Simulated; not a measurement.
## A series of single points on InP

System: InP (P2₁, 4 atoms in the cell).
Method: DFT PBE, scalar-relativistic, plane waves, PAW, no spin polarisation.

The 5 runs differ only in the geometry, by an even scaling of the cell at fixed fractional positions. The structure derives from a Materials Project entry.

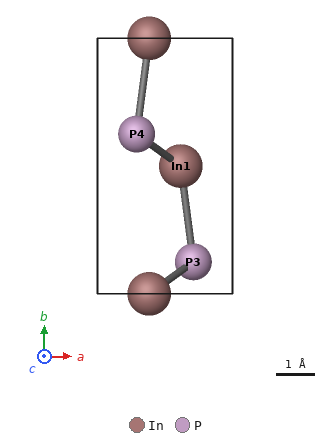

Figure 1. The structure of run 3 (ball-and-stick view of the cell of the calculation, set on other vectors, along the c axis; atoms are numbered from 1 in the order of the input).

**Input of run 3**
```yaml
crystal:
  lattice:
    - [4.2074731288, 0.0, 0.0]
    - [-2.1037365644, 3.6437786153, 0.0]
    - [0.0, 0.0, 6.9021159787]
  atoms:
    - { symbol: In, position: [0.6169931468, 0.3333333333, 0.5001000122] }
    - { symbol: In, position: [0.3830068532, 0.6666666667, 0.0001000122] }
    - { symbol: P, position: [0.7103079888, 0.3333333333, 0.8749009878] }
    - { symbol: P, position: [0.2896920112, 0.6666666667, 0.3749009878] }
basis:
  ecutwfc: 420
kpoints:
  mp_grid: { grid: [9, 9, 6] }
hamiltonian:
  xc: pbe
  pseudopotentials: { kind: paw }
scf:
  occupations: { method: gaussian, width: 0.05 }
output:
  forces: true
  stress: true
  eigenvalues: true
```

Command:
```bash
dft run input.yaml --threads 1 --pin off --max-ram 2048MiB --backend cpu --events-out ev --progress --plain --runs-dir out
```

Run 4 differs from it as follows:
```diff
-    - [4.2074731288, 0.0, 0.0]
-    - [-2.1037365644, 3.6437786153, 0.0]
-    - [0.0, 0.0, 6.9021159787]
+    - [4.2600665429, 0.0, 0.0]
+    - [-2.1300332715, 3.689325848, 0.0]
+    - [0.0, 0.0, 6.9883924284]
```

**Results, with one run withheld**

```csv
run,volume per atom (Å³),"free energy per atom, from the lowest run given (meV)",pressure (GPa),gap on the mesh (eV)
1,24.519,25.87,4.95,0.83
2,25.475,5.18,2.08,0.63
3,26.454,0.00,−0.30,0.42
4,27.459,?,?,?
5,28.488,28.32,−3.88,0.06
```

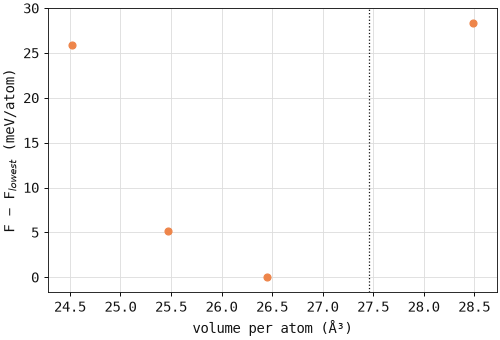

Figure 2. Free energy per atom of the runs given; the dotted line marks run 4.

Estimate the energy of run 4 from the others.

A quadratic polynomial in V^(−2/3) (the Birch–Murnaghan form), fitted to the 4 runs given, misses them by at most 0.11 meV per atom. With x = V^(−2/3) − 0.11346 Å⁻², it reads F = 0.017772 + 829.66 x + 8.5704e+05 x² (meV per atom). At run 4 it gives 8.09 meV per atom, and the run itself gives 8.32. The slope of the fit gives a pressure −dF/dV of −2.28 GPa there, and the run prints −2.28 GPa. The fit has its minimum at 26.334 Å³ per atom, where V d²F/dV² gives 59.2 GPa. Cell shape and fractional positions are held, so this is the stiffness under even scaling; the relaxed bulk modulus wasn't computed. The gap on the mesh goes, without turning, from 0.83 eV in run 1 to 0.06 eV in run 5; run 4 has 0.23 eV. These are gaps of this functional on this mesh, which can miss the band edges; they aren't the measured gap.

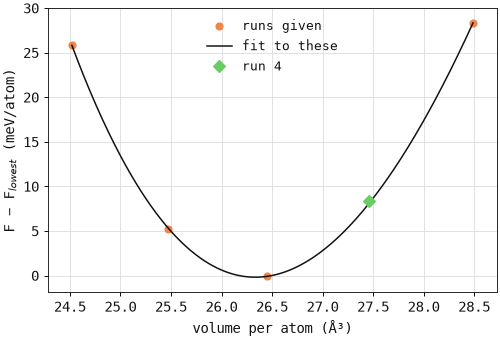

Figure 3. The fit and the withheld run.

**Output, shortened to warnings, some set-up lines, iterations and results (run 4)**
```
Basis set: ecut = 420 eV, 2129 PW (Γ), exchange–correlation on 60×60×96 points (8 copies of the dense FFT grid, shifted against one another)
Symmetry: 2 space group operations
k-points: 164 of 486 (time reversal used)
Initial density: superposition of atomic densities (neutral atoms: chi_scale 0, normalization atom), corrected by the library's trained network
[...]
SCF iter   1: F=—  HF=-12707.903653 eV  |F-HF|=—  |Δ(HF+E_count)|=         —  Δρ=1.71e-3  dr2=6.85e-3  ethr=1.77e-3  ⟨swp⟩=6.7  Hψ=18920  notcnv=0
SCF iter   2: F=—  HF=-12707.897860 eV  |F-HF|=—  |Δ(HF+E_count)|=   5.79e-3  Δρ=8.71e-4  dr2=9.97e-4  ethr=1.90e-5  ⟨swp⟩=2.4  Hψ=8025  notcnv=0
SCF iter   3: F=—  HF=-12707.897730 eV  |F-HF|=—  |Δ(HF+E_count)|=   1.30e-4  Δρ=2.82e-4  dr2=1.56e-4  ethr=2.77e-6  ⟨swp⟩=3.0  Hψ=6695  notcnv=0
SCF iter   4: F=—  HF=-12707.897784 eV  |F-HF|=—  |Δ(HF+E_count)|=   5.44e-5  Δρ=1.26e-4  dr2=2.41e-5  ethr=4.33e-7  ⟨swp⟩=2.0  Hψ=4528  notcnv=0
SCF iter   5: F=—  HF=-12707.897805 eV  |F-HF|=—  |Δ(HF+E_count)|=   2.01e-5  Δρ=2.45e-5  dr2=7.87e-7  ethr=6.68e-8  ⟨swp⟩=3.0  Hψ=6938  notcnv=0
SCF iter   6: F=-12707.897806 eV  HF=-12707.897806 eV  |F-HF|=8.56e-8  |Δ(HF+E_count)|=   1.24e-6  Δρ=4.45e-6  dr2=3.01e-8  ethr=2.78e-10  ⟨swp⟩=7.9  Hψ=18741  notcnv=0
SCF 1 converged in 6 iterations: F = -12707.897806 eV  dr2 = 3.01e-8
SCF converged after 6 iterations
Free energy (F): -12707.897806 eV
Harris-Foulkes:  -12707.897806 eV  (|F-HF|=8.56e-8)
Internal energy: -12707.897805 eV  (E = F + TS)
E sigma→0 (E₀):  -12707.897806 eV
Entropy (-TS):   -0.000001 eV (-0.000 meV/atom)
Fermi energy:    6.152157 eV
--- Per-component energies (eV) ---
  E_band       = -135.270753
  E_kinetic    = 621.871913
  E_local      = -2900.288296  (includes V_loc(G=0)·N_el)
  E_nonlocal   = 802.309155
  E_hartree    = 1140.850094
  E_xc         = -550.862617
  E_vxc        = -316.590839  (∫ρ·V_xc dr)
  E_paw        = -9450.086798  (= ΣΔE_a)
  E_vpaw       = -624.277023  (= ΣTr[D̂ρ^β])
  E_aug_tail   = 0.000056  (compensation charges beyond the density's cutoff)
  E_ewald      = -2371.691313
  E_smearing   = -0.000001  (= −TS)
  E_closure    = 0.000000  (closes the sum)
  Σ components = -12707.897806   (vs F -12707.897806, Δ=0.00e0)
--- Forces (eV/Å), atoms counted from 1 ---
  atom   1  In     0.24817080    -0.02815205     0.09364149
  atom   2  In    -0.24817080     0.02815205     0.09364149
  atom   3  P     -0.10664128    -0.00647539    -0.09365732
  atom   4  P      0.10664128     0.00647539    -0.09365732
  max |Σ_I F_I| component: 3.17e-5 eV/Å
--- Stress (GPa, compression-positive) ---
       -2.265881       0.349884       0.000000
        0.349884      -1.959457       0.000000
        0.000000       0.000000      -2.605273
  P = ⅓ Tr σ = -2.2769 GPa (-22.769 kbar)
```

Timing: 5 timed runs behind this (PBE single point; inputs of 4 atoms) took 56 to 67 s of wall time each (median 63 s), on one thread of Arm Neoverse N1. The hosts were shared, so the times are rough. The program was a development build.
